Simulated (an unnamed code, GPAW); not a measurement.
## ZrO2: muon and muonium states

Wanted: stable muon positions in ZrO2, their energies and their couplings to electrons and nuclei. The muon is a hydrogen atom in the runs.

Calculated with the unnamed code; DFT, PBE, plane-wave PAW, PAW set soft_1, spin-polarised where the cell is neutral, scalar-relativistic.

## 1. Set-up

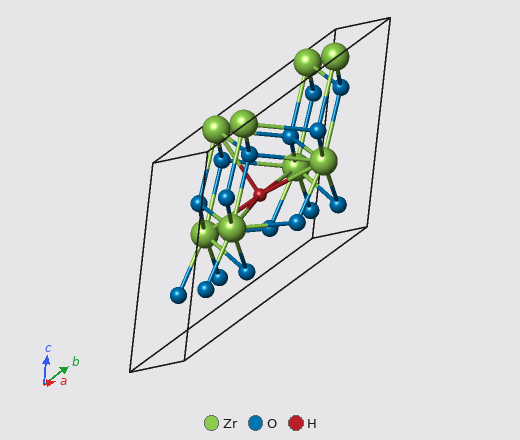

The cell as given, slightly off an axis (zirconium green, oxygen blue, hydrogen red).

The cell holds 25 atoms: 8 Zr, 16 O and 1 H. Its edges and angles: a = 7.192 Å, b = 7.192 Å, c = 7.257 Å, α = 60.3°, β = 60.3°, γ = 90.0°. It derives from ZrO2. Nearest the centre at fractional (0.232, 0.229, 0.528): H25 at 0.00 Å, O16 at 1.97 Å, O14 at 2.06 Å, O20 at 2.13 Å, O19 at 2.18 Å, O24 at 2.25 Å, O23 at 2.30 Å, O12 at 2.43 Å. The cell carries charge +1.

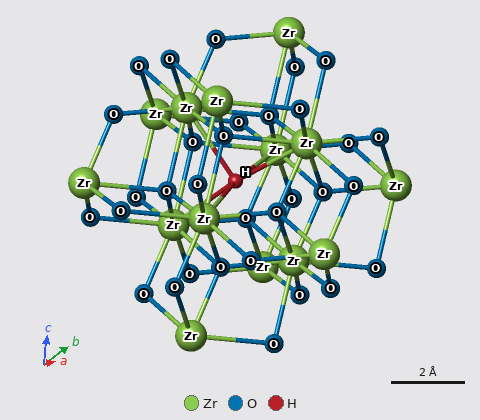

The atoms within 5 Å of the centre.

## 2. Start at (0.232, 0.229, 0.528), cell charge +1

The muon is put into a void, 1.97 Å from the nearest atom. The cell has one electron fewer, as for a bare positive muon.

input.yaml

```yaml
crystal:
  lattice:
    - [0.0, -7.1922, 0.0]
    - [-7.1922, 0.0, 0.0]
    - [-3.5961, -3.5961, -5.177]
  atoms:
    - { symbol: Zr, position: [0.5, 0.5, 0.5] }
    - { symbol: Zr, position: [0.0, 0.5, 0.5] }
    - { symbol: Zr, position: [0.5, 0.0, 0.5] }
    - { symbol: Zr, position: [0.0, 0.0, 0.5] }
    - { symbol: Zr, position: [0.5, 0.5, 0.0] }
    - { symbol: Zr, position: [0.0, 0.5, 0.0] }
    - { symbol: Zr, position: [0.5, 0.0, 0.0] }
    - { symbol: Zr, position: [0.0, 0.0, 0.0] }
    - { symbol: O, position: [0.8985, 0.6485, 0.203] }
    - { symbol: O, position: [0.3985, 0.6485, 0.203] }
    - { symbol: O, position: [0.8985, 0.1485, 0.203] }
    - { symbol: O, position: [0.3985, 0.1485, 0.203] }
    - { symbol: O, position: [0.6485, 0.3985, 0.703] }
    - { symbol: O, position: [0.1485, 0.3985, 0.703] }
    - { symbol: O, position: [0.6485, 0.8985, 0.703] }
    - { symbol: O, position: [0.1485, 0.8985, 0.703] }
    - { symbol: O, position: [0.6015, 0.8515, 0.297] }
    - { symbol: O, position: [0.1015, 0.8515, 0.297] }
    - { symbol: O, position: [0.6015, 0.3515, 0.297] }
    - { symbol: O, position: [0.1015, 0.3515, 0.297] }
    - { symbol: O, position: [0.3515, 0.6015, 0.797] }
    - { symbol: O, position: [0.8515, 0.6015, 0.797] }
    - { symbol: O, position: [0.3515, 0.1015, 0.797] }
    - { symbol: O, position: [0.8515, 0.1015, 0.797] }
    - { symbol: H, position: [0.232, 0.22922, 0.52767] }
total_charge: 1
kpoints:
  mp_grid: { grid: [2, 2, 2] }
scf:
  lower_state_search: "off"
  occupations: { method: fermi_dirac, width: 0.02 }
hamiltonian:
  xc: pbe
  pseudopotentials: { kind: paw, paw: { folder: soft_1 } }
output:
  forces: true
# [... lines on directions and stored grids left out ...]
relax:
  f_tol: 0.03
  max_steps: 35
```

The run is started by

```
dft run input.yaml --threads 4 --pin off --max-ram 8192MiB --backend cpu --events-out ev --progress --plain --runs-dir out
```

Numbers of over 12 decimals in the logs are rounded to 6 here.

The program printed:

```text
Engine: dft, aarch64-unknown-linux-gnu
Pseudopotentials: kind: paw
Pseudopotential: Zr, paw, valence charge 12, recommended cutoff 420 eV (normal), soft_1/Zr.paw
Pseudopotential: O, paw, valence charge 6, recommended cutoff 420 eV (normal), soft_1/O.paw
Pseudopotential: H, paw, valence charge 1, recommended cutoff 420 eV (normal), soft_1/H.paw
Functional definition: PBE
  parameter kappa = 0.804
  parameter beta = 0.066725
  exchange = pbe_x(kappa = kappa, mu = beta*pi^2/3)
  correlation = pbe_c(beta = beta)
Crystal: 25 atoms, lattice volume = 267.795 Å³
Basis set: ecut = 420 eV, 5161 PW (Γ), exchange–correlation on 100×100×100 points (8 copies of the dense FFT grid, shifted against one another)
Bands: 121, of which v1, the nominal top of the filled ones, is band 96 counted from 1 (95 counted from 0)
Symmetry: 1 space group operations
Space group: P1 (ITA 1), of the structure as read, at distance tolerance 6.4e-5 Å
k-points: 8
Non-local potential: Zr, projectors of the file, l = 0: 3, l = 1: 2, l = 2: 2, l = 3: 1
Non-local potential: O, projectors of the file, l = 0: 2, l = 1: 2, l = 2: 1
Non-local potential: H, projectors of the file, l = 0: 2, l = 1: 1
PAW form: soft (Blöchl's): semilocal exchange-correlation on the pseudo side does not see the compensation charge
PAW one-centre angular grid: Zr, 590 points (default); XC on 64 Gauss nodes
PAW one-centre angular grid: O, 110 points (default); XC on 64 Gauss nodes
PAW one-centre angular grid: H, 110 points (default); XC on 64 Gauss nodes
Initial density: superposition of atomic densities (chi_scale 0.1, normalization cell, long waves kept (reshape's long-wave potential 0.01 eV rms))
Initial wavefunctions: pseudopotential atomic-orbital guess
Functional: x = pbe(κ = 0.804, μ = 0.219515), c = pbe(β = 0.066725)
SCF iter   1: F=—  HF=-42619.036762 eV  |F-HF|=—  |Δ(HF+E_count)|=         —  Δρ=6.75e-2  dr2=1.20e1  ethr=3.10e-3  ⟨swp⟩=6.0  Hψ=3486  notcnv=0  defer=67
preconditioner: auto → Resta (q_TF=auto, 2.581 Å⁻¹)  ε∞=4.2  [insulator: Δε(μ)=2.445 eV  Ē_g=16.866 eV  σ=0.020 eV  W_gap=1.00  n_scr=64 (ndim 8)  ℏωp=30.1 eV  f_vac=0.000  D(μ)=0.00/eV (n_scr^D=0)  ε∞_Penn≈4.2]
SCF iter   2: F=—  HF=-42617.276611 eV  |F-HF|=—  |Δ(HF+E_count)|=    1.76e0  Δρ=3.63e-2  dr2=2.57e0  ethr=3.10e-3  ⟨swp⟩=2.0  Hψ=1648  notcnv=0  defer=143
SCF iter   3: F=—  HF=-42617.043105 eV  |F-HF|=—  |Δ(HF+E_count)|=   2.34e-1  Δρ=1.34e-2  dr2=4.89e-1  ethr=1.34e-3  ⟨swp⟩=2.0  Hψ=1180  notcnv=0  defer=149
SCF iter   4: F=—  HF=-42617.065582 eV  |F-HF|=—  |Δ(HF+E_count)|=   2.25e-2  Δρ=3.23e-3  dr2=3.30e-2  ethr=2.55e-4  ⟨swp⟩=2.2  Hψ=1302  notcnv=0  defer=145
[...]
NSCF: frozen V_eff on 8 k-points
[...]
SCF converged after 6 iterations
Free energy (F): -42619.901512 eV
Harris-Foulkes:  -42619.901512 eV  (|F-HF|=3.12e-8)
Internal energy: -42619.901512 eV  (E = F + TS)
E sigma→0 (E₀):  -42619.901512 eV
Fermi energy:    13.507258 eV
[...]
--- Forces (eV/Å), atoms counted from 1 ---
  atom   1  Zr    -0.00166192     0.00100389    -0.00333981
  atom   2  Zr    -0.00226668    -0.00043042    -0.00203519
  atom   3  Zr     0.00272178    -0.00347786    -0.00299286
  atom   4  Zr     0.00139727     0.00286529    -0.00051987
  atom   5  Zr    -0.00222339     0.00081134     0.00832992
  atom   6  Zr     0.00254092    -0.00087595     0.00453318
  atom   7  Zr     0.00110158     0.00094460    -0.00191507
  atom   8  Zr     0.00016775    -0.00086075     0.00072540
[...]
atom  22  O     -0.00135422     0.00019037     0.00098668
  atom  23  O     -0.00136678    -0.00219368    -0.00372881
  atom  24  O     -0.00124877     0.00179802    -0.00350170
  atom  25  H     -0.00274382     0.00005969     0.00313060
  max |Σ_I F_I| component: 1.82e-4 eV/Å
--- Band table (eV; the first three rows and the last of 8) ---
  k-point 0: bands = [... 92 lower, 10.9109, 11.1866, 11.1907, 11.3261, 15.6488, 15.7150, 15.7526, 15.8044, ... 21 higher]
  k-point 1: bands = [... 92 lower, 11.1812, 11.2275, 11.3488, 11.3714, 15.6589, 15.6690, 15.8429, 15.9260, ... 21 higher]
  k-point 2: bands = [... 92 lower, 10.8507, 10.9809, 11.0172, 11.0626, 15.8579, 15.9235, 16.0053, 16.0673, ... 21 higher]
  k-point 7: bands = [... 92 lower, 11.1141, 11.2110, 11.2838, 11.3565, 15.7379, 15.8205, 15.8678, 16.0130, ... 21 higher]
--- Relaxed structure (10 steps of the walk, 9 accepted, 0 SCFs on fresh bases) ---
  F+E_penalty+E_count = -42619.90151244 eV   max|allowed force component| = 8.330e-3 eV/Å
  atoms:
    - { symbol: Zr, position: [0.497538, 0.490820, 0.500974] }
    - { symbol: Zr, position: [0.00116747, 0.490820, 0.500918] }
    - { symbol: Zr, position: [0.517600, -0.011808, 0.493670] }
    - { symbol: Zr, position: [-0.011718, -0.011850, 0.493785] }
    - { symbol: Zr, position: [0.501069, 0.498310, -0.00247805] }
    - { symbol: Zr, position: [-0.00663573, 0.480269, 0.012923] }
    - { symbol: Zr, position: [0.496234, -0.010816, 0.00719176] }
    - { symbol: Zr, position: [-0.00451519, -0.00494186, 0.00869331] }
    - { symbol: O, position: [0.909662, 0.651112, 0.180435] }
    - { symbol: O, position: [0.392161, 0.641083, 0.215360] }
    - { symbol: O, position: [0.888079, 0.135872, 0.223517] }
    - { symbol: O, position: [0.403683, 0.146044, 0.192400] }
    - { symbol: O, position: [0.657351, 0.447446, 0.684984] }
    - { symbol: O, position: [0.142348, 0.389982, 0.714914] }
    - { symbol: O, position: [0.642746, 0.889772, 0.714084] }
    - { symbol: O, position: [0.169511, 0.985685, 0.660656] }
[...]
- { symbol: O, position: [0.334326, 0.628574, 0.796187] }
    - { symbol: O, position: [0.869106, 0.628629, 0.796248] }
    - { symbol: O, position: [0.359173, 0.116810, 0.801459] }
    - { symbol: O, position: [0.839041, 0.116762, 0.801402] }
    - { symbol: H, position: [0.228350, 0.152561, 0.542929] }
```

It took 42 s on 4 threads of Arm Neoverse V1, shared host; peak memory 1 GiB; 2.7 min of CPU time.

Relaxation path:

| step | energy less that of the first step (eV) | largest force component (eV/Å) |
| --- | --- | --- |
| 1 | 0.0000 | 1.0504 |
| 2 | -0.3568 | 0.9870 |
| 3 | -0.7996 | 1.9817 |
| 4 | -1.8166 | 3.0221 |
| 5 | -1.7350 | 10.5249 |
| 6 | -2.4604 | 1.9058 |
| 7 | -2.7138 | 0.8781 |
| 8 | -2.8120 | 0.1848 |
| 9 | -2.8182 | 0.0371 |
| 10 | -2.8187 | 0.0083 |

Relaxation step 5 was tried and not accepted.

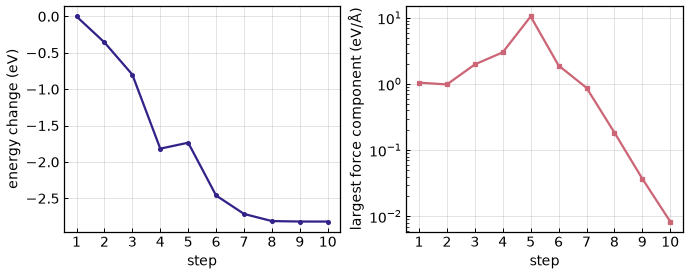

Energy and largest force along the relaxation.

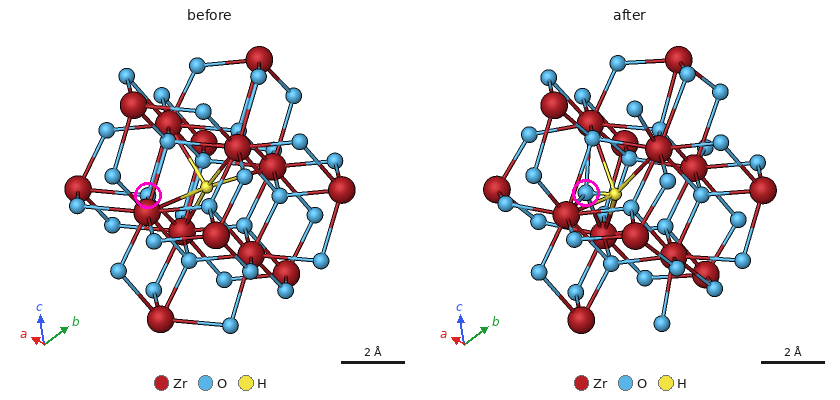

Before and after: the atoms that start within 5 Å of the centre. O16, which moves most, is ringed if it is among them.

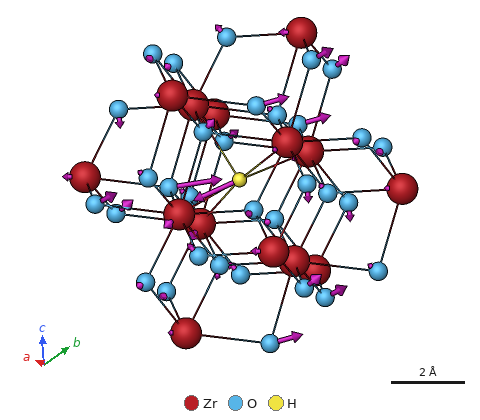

Displacements in the relaxation near the centre, exaggerated; the longest in the cell stands for 0.52 Å.

The atoms that moved most (Å):

| atom | dx | dy | dz | length |
| --- | --- | --- | --- | --- |
| O16 | -0.475 | 0.001 | 0.219 | 0.523 |
| H25 | 0.496 | -0.029 | -0.079 | 0.504 |
| O13 | -0.287 | 0.001 | 0.093 | 0.302 |
| O21 | -0.192 | 0.126 | 0.004 | 0.230 |
| O22 | -0.192 | -0.124 | 0.004 | 0.229 |
| Zr4 | 0.108 | 0.107 | 0.032 | 0.155 |
| Zr3 | 0.108 | -0.104 | 0.033 | 0.153 |
| O24 | -0.126 | 0.074 | -0.023 | 0.147 |

The relaxed structure:

```cif
data_structure
_symmetry_space_group_name_H-M 'P 1'
_symmetry_Int_Tables_number 1
_cell_length_a 7.1922
_cell_length_b 7.1922
_cell_length_c 7.2571
_cell_angle_alpha 60.295
_cell_angle_beta 60.295
_cell_angle_gamma 90.000
_cell_volume 267.79
loop_
_atom_site_label
_atom_site_type_symbol
_atom_site_fract_x
_atom_site_fract_y
_atom_site_fract_z
_atom_site_occupancy
Zr1 Zr 0.49754 0.49082 0.50097 1
Zr2 Zr 0.00117 0.49082 0.50092 1
Zr3 Zr 0.51760 0.98819 0.49367 1
Zr4 Zr 0.98828 0.98815 0.49379 1
Zr5 Zr 0.50107 0.49831 0.99752 1
Zr6 Zr 0.99336 0.48027 0.01292 1
Zr7 Zr 0.49623 0.98918 0.00719 1
Zr8 Zr 0.99548 0.99506 0.00869 1
O9 O 0.90966 0.65111 0.18044 1
O10 O 0.39216 0.64108 0.21536 1
O11 O 0.88808 0.13587 0.22352 1
O12 O 0.40368 0.14604 0.19240 1
O13 O 0.65735 0.44745 0.68498 1
O14 O 0.14235 0.38998 0.71491 1
O15 O 0.64275 0.88977 0.71408 1
O16 O 0.16951 0.98568 0.66066 1
O17 O 0.61231 0.84531 0.29562 1
O18 O 0.09175 0.84530 0.29568 1
O19 O 0.59275 0.34374 0.29807 1
O20 O 0.10892 0.34373 0.29804 1
O21 O 0.33433 0.62857 0.79619 1
O22 O 0.86911 0.62863 0.79625 1
O23 O 0.35917 0.11681 0.80146 1
O24 O 0.83904 0.11676 0.80140 1
H25 H 0.22835 0.15256 0.54293 1
```

Nearest to the muon at the end: O 0.99 Å, O 2.21 Å, O 2.21 Å, O 2.24 Å, Zr 2.35 Å, Zr 2.35 Å. The second moment of the nuclear dipoles gives a zero-field width Δ of 0.032 μs⁻¹, carried by rare isotopes, so the decay isn't the Gaussian Kubo-Toyabe form.

(Continued in part 2 of 3.)

[Logs are printed without paths, hosts, clocks, repeated set-up lines and the standing remarks that a program may print on its own settings, such as how far it seeks lower states.]

[Hosts, paths, dates, database ids (printed as entryN), source tags and the programs' standing remarks are cut or masked in the printed files.]
